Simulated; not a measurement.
# How the atoms sit in NbC

Niobocarbide (NbC) (space group Fm3̄m, No. 225); a = 4.427 Å. This is the relaxed structure, by LDA.

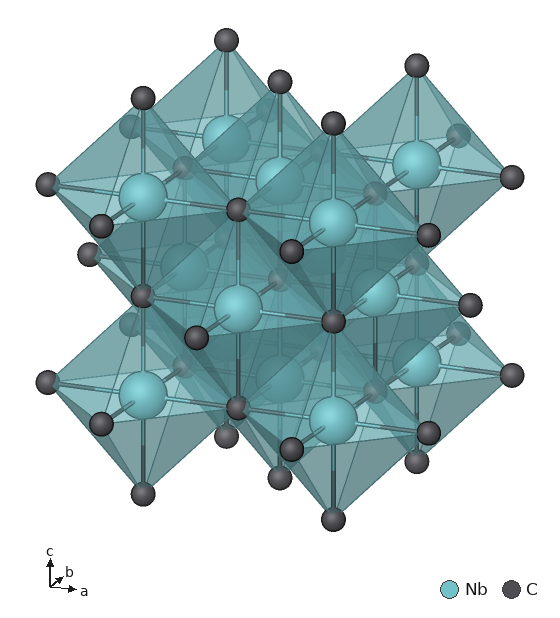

The Nb atoms sit inside the shaded polyhedra. Thin lines mark the conventional cell. Atoms beyond the cell are drawn where they complete the neighbours of those inside.

Each Nb has six C neighbours, 2.21 Å away, at the corners of a regular octahedron. The NbC₆ octahedra share edges and corners with one another. Each C is bound to six Nb. Taken together, the bonds run through the whole crystal in three dimensions.

With 4 formula units in a cell of 86.8 Å³ the density is 8.03 g/cm³.

Run time: 6.2 s on 4 threads of Arm Neoverse V1, shared host (cell relaxation, LDA, NbC, 2 atoms, k-mesh 16×16×16, cutoff 420 eV).
